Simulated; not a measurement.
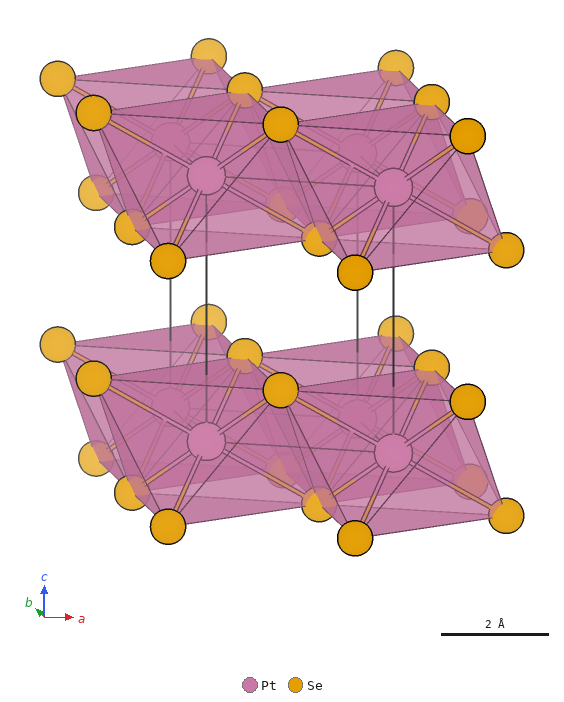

The input geometry (polyhedral view of the cell of the calculation, seen slightly off an axis; polyhedra are completed across the faces of the cell). An atom can appear more than once, as a periodic image.

PtSe2: single-point calculation

The run: single-point calculation of PtSe2 (P-3m1, 3 atoms in the cell). Method and program: DFT PBEsol, scalar-relativistic, plane waves, PAW, no spin polarisation.

The structure derives from an entry of the Crystallography Open Database. Figures and captions count atoms from 1; the log counts them from 0 in places.

Input file
```yaml
crystal:
  lattice:
    - [3.7240002924, 0.0, 0.0]
    - [-1.8620001462, 3.2250788569, 0.0]
    - [0.0, 0.0, 5.0619995757]
  atoms:
    - { symbol: Pt, position: [0.0, 0.0, 0.0] }
    - { symbol: Se, position: [0.3333333333, 0.6666666667, 0.25] }
    - { symbol: Se, position: [0.6666666667, 0.3333333333, 0.75] }
basis:
  ecutwfc: 420
kpoints:
  mp_grid: { grid: [6, 6, 4] }
hamiltonian:
  xc: pbesol
scf:
  occupations: { method: gaussian, width: 0.1 }
output:
  forces: true
  stress: true
  eigenvalues: true
```

Hardware: 4 threads of Intel Xeon @ 2.50GHz (Skylake/Cascade Lake), 189 GiB of memory available, shared host.

Command:
```bash
dft run input.yaml --threads 4 --pin off --max-ram 9216MiB --backend cpu --events-out ev --progress --plain --runs-dir out
```

Log
```
Engine: dft, x86_64-unknown-linux-gnu
Pseudopotentials: kind: paw
Pseudopotential: Pt, paw, valence charge 18, recommended cutoff 420 eV (normal), Pt.paw
Pseudopotential: Se, paw, valence charge 16, recommended cutoff 420 eV (normal), Se.paw
Functional definition: PBEsol
  exchange = pbesol_x
  correlation = pbesol_c
Crystal: 3 atoms, lattice volume = 60.796 Å³
Basis set: ecut = 420 eV, 1205 PW (Γ), exchange–correlation on 50×50×72 points (8 copies of the dense FFT grid, shifted against one another)
Bands: 30, of which v1, the nominal top of the filled ones, is band 25 counted from 1 (24 counted from 0)
Symmetry: 12 space group operations
Space group: P-3m1 (ITA 164), of the structure as read, at distance tolerance 3.9e-5 Å
k-points: 24 of 144
Non-local potential: Pt, projectors of the file, l = 0: 3, l = 1: 2, l = 2: 2, l = 3: 1
Non-local potential: Se, projectors of the file, l = 0: 2, l = 1: 2, l = 2: 3, l = 3: 1
PAW form: soft (Blöchl's): semilocal exchange-correlation on the pseudo side does not see the compensation charge
PAW frozen core: Pt, regenerated for the run's functional, and the local potential with it (the file was generated under x = pbe(κ = 0.804, μ = 0.2195149727645171), c = pbe(β = 0.06672455060314922))
PAW frozen core: Se, regenerated for the run's functional, and the local potential with it (the file was generated under x = pbe(κ = 0.804, μ = 0.2195149727645171), c = pbe(β = 0.06672455060314922))
PAW one-centre angular grid: Pt, 590 points (default); XC on 64 Gauss nodes
PAW one-centre angular grid: Se, 590 points (default); XC on 64 Gauss nodes
Initial density: superposition of atomic densities (neutral atoms: chi_scale 0, normalization atom), corrected by the library's trained network
Initial wavefunctions: pseudopotential atomic-orbital guess
Functional: x = pbesol(κ = 0.804, μ = 0.12345679012345678), c = pbesol(β = 0.046)
SCF iter   1: F=—  HF=-23233.452522 eV  |F-HF|=—  |Δ(HF+E_count)|=         —  Δρ=3.14e-3  dr2=5.35e-3  ethr=1.77e-3  ⟨swp⟩=5.4  Hψ=2765  notcnv=0
preconditioner: auto → LDOS  [metal: Δε(μ)=0.029 eV  Ē_g=10.154 eV  σ=0.100 eV  W_gap=0.16  n_scr=22 (ndim 8)  ℏωp=22.3 eV  f_vac=0.035  D(μ)=1.16/eV (n_scr^D=2)  β→1.0]
SCF iter   2: F=—  HF=-23233.453967 eV  |F-HF|=—  |Δ(HF+E_count)|=   1.45e-3  Δρ=1.72e-3  dr2=2.29e-3  ethr=1.07e-5  ⟨swp⟩=2.0  Hψ=1567  notcnv=0  defer=16
SCF iter   3: F=—  HF=-23233.452676 eV  |F-HF|=—  |Δ(HF+E_count)|=   1.29e-3  Δρ=3.12e-4  dr2=7.23e-5  ethr=4.58e-6  ⟨swp⟩=2.0  Hψ=1279  notcnv=0  defer=16
SCF iter   4: F=—  HF=-23233.452660 eV  |F-HF|=—  |Δ(HF+E_count)|=   1.59e-5  Δρ=7.77e-5  dr2=3.25e-6  ethr=1.45e-7  ⟨swp⟩=3.0  Hψ=1226  notcnv=0  defer=16
SCF iter   5: F=—  HF=-23233.452661 eV  |F-HF|=—  |Δ(HF+E_count)|=   1.23e-6  Δρ=1.85e-5  dr2=2.36e-7  ethr=6.50e-9  ⟨swp⟩=2.8  Hψ=1220  notcnv=0  defer=16
SCF iter   6: F=-23233.452661 eV  HF=-23233.452661 eV  |F-HF|=6.18e-9  |Δ(HF+E_count)|=   5.54e-8  Δρ=5.26e-6  dr2=1.88e-8  ethr=2.00e-10  ⟨swp⟩=6.9  Hψ=3222  notcnv=0
SCF 1 converged in 6 iterations: F = -23233.452661 eV  dr2 = 1.88e-8
  greatest PAW one-centre occupation: 1.000 electrons in one spin orbital (limit 2), on the Pt atom at site 0 (counted from 0), in its partial waves of l = 0
```

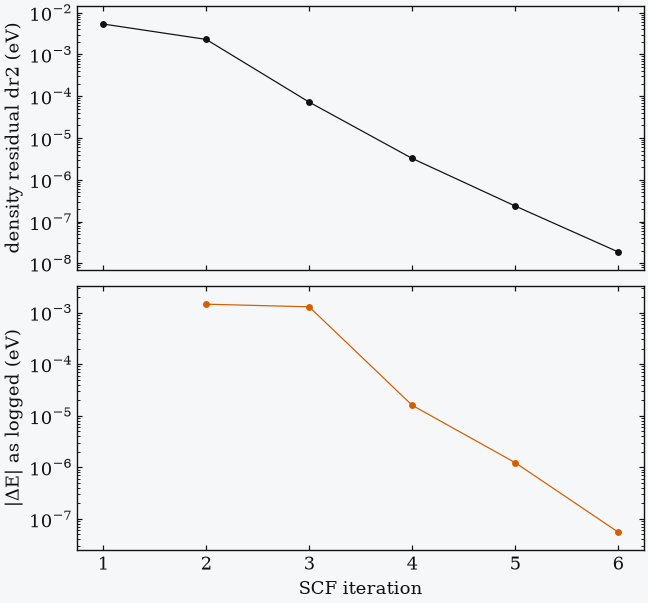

Convergence of the self-consistent field: density residual dr2 and size of the energy change against the SCF iteration. The residual falls at every step.

```
SCF converged after 6 iterations
Free energy (F): -23233.452661 eV
Harris-Foulkes:  -23233.452661 eV  (|F-HF|=6.18e-9)
Internal energy: -23233.446773 eV  (E = F + TS)
E sigma→0 (E₀):  -23233.449717 eV
Entropy (-TS):   -0.005888 eV (-1.963 meV/atom)
Fermi energy:    13.161844 eV
--- Per-component energies (eV) ---
  E_band       = -966.438371
  E_kinetic    = 875.697571
  E_local      = -6799.619324  (includes V_loc(G=0)·N_el)
  E_nonlocal   = -980.866938
  E_hartree    = 3148.258849
  E_xc         = -467.695542
  E_vxc        = -499.558978  (∫ρ·V_xc dr)
  E_paw        = -13053.588937  (= ΣΔE_a)
  E_vpaw       = 141.391404  (= ΣTr[D̂ρ^β])
  E_aug_tail   = -0.001001  (compensation charges beyond the density's cutoff)
  E_ewald      = -5957.935333
  E_core_change = 2.303882  (= ΣΔE_core)
  E_smearing   = -0.005888  (= −TS)
  E_closure    = 0.000000  (closes the sum)
  Σ components = -23233.452661   (vs F -23233.452661, Δ=0.00e0)
--- Forces (eV/Å), atoms counted from 1 ---
  atom   1  Pt     0.00000000     0.00000000     0.00000000
  atom   2  Se     0.00000000     0.00000000     0.32620527
  atom   3  Se    -0.00000000    -0.00000000    -0.32620527
  max |Σ_I F_I| component: 2.31e-18 eV/Å
--- Stress (GPa, compression-positive) ---
        2.616510       0.000000       0.000000
        0.000000       2.616510       0.000000
        0.000000       0.000000       1.181103
  P = ⅓ Tr σ = 2.1380 GPa (21.380 kbar)
--- Band table (eV; the first three rows and the last of 24) ---
  k-point 0: bands = ["-86.3971", "-40.6121", "-40.6121", "-40.5187", "-35.4180", "-35.4180", "-35.4155", "-35.4155", "-35.4038", "-35.4038", "-35.3989", "-35.3989", "-35.3948", "-35.3945", "-2.5720", "0.2715", "5.9350", "6.6643", "6.6643", "9.1461", "9.1461", "10.5900", "12.1008", "12.1008", "13.5757", "14.6325", "14.6325", "16.6630", "17.2611", "20.4061"]
  k-point 1: bands = ["-86.3971", "-40.6121", "-40.6121", "-40.5187", "-35.4178", "-35.4178", "-35.4156", "-35.4156", "-35.4033", "-35.4033", "-35.3995", "-35.3995", "-35.3949", "-35.3944", "-2.3482", "-0.2401", "6.6905", "6.6905", "6.7111", "9.1296", "9.1296", "10.5165", "11.8667", "11.8667", "12.3812", "15.0520", "15.0520", "17.1431", "18.4504", "20.1970"]
  k-point 2: bands = ["-86.3971", "-40.6121", "-40.6121", "-40.5187", "-35.4177", "-35.4177", "-35.4156", "-35.4156", "-35.4026", "-35.4026", "-35.4003", "-35.4003", "-35.3949", "-35.3943", "-1.9936", "-0.8385", "6.7171", "6.7171", "7.7085", "9.1148", "9.1148", "10.1805", "11.4502", "11.6657", "11.6657", "15.4847", "15.4847", "17.8792", "19.4360", "19.8911"]
  k-point 23: bands = ["-86.3969", "-40.6194", "-40.6194", "-40.5180", "-35.4172", "-35.4169", "-35.4169", "-35.4157", "-35.4025", "-35.4013", "-35.4013", "-35.4011", "-35.3941", "-35.3941", "-0.5137", "-0.5137", "6.6526", "6.6526", "6.8154", "8.6380", "8.6380", "8.9434", "9.4956", "10.6570", "10.6570", "15.1730", "15.1730", "19.6958", "20.3811", "20.3811"]
```

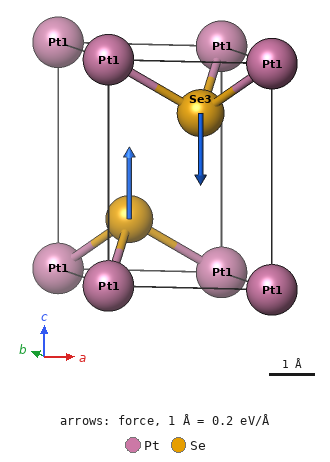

Forces on the atoms as blue arrows (ball-and-stick view of the cell of the calculation, seen slightly off an axis; atoms are numbered from 1 in the order of the input). The largest act on Se2, Se3 (0.33 eV/Å). The geometry is not a stationary point of this energy.

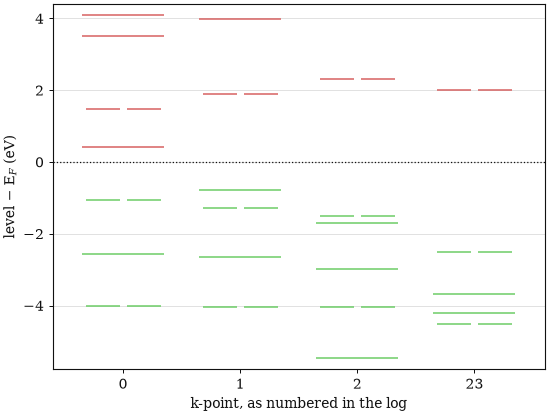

Kohn–Sham levels near the Fermi level (dotted) at the few k-points that the log prints; levels within 0.02 eV of each other stand side by side. The system is metallic on the full mesh.

Results in brief

| quantity | value |
| --- | --- |
| outcome | converged |
| space group (tolerance 0.01 Å) | P-3m1 (164) |
| electrons treated | 50 |
| free energy | −23233.4527 eV |
| Fermi energy | 13.162 eV |
| gap on the k-point mesh | none (metallic) |
| pressure | 2.14 GPa |
| largest force (length of the vector) | 0.326 eV/Å |
| wall time | 3.8 s (CPU time 5.7 s) |
| peak memory | 0.39 GiB |

Remarks

Spin–orbit coupling is left out, which matters for Pt.
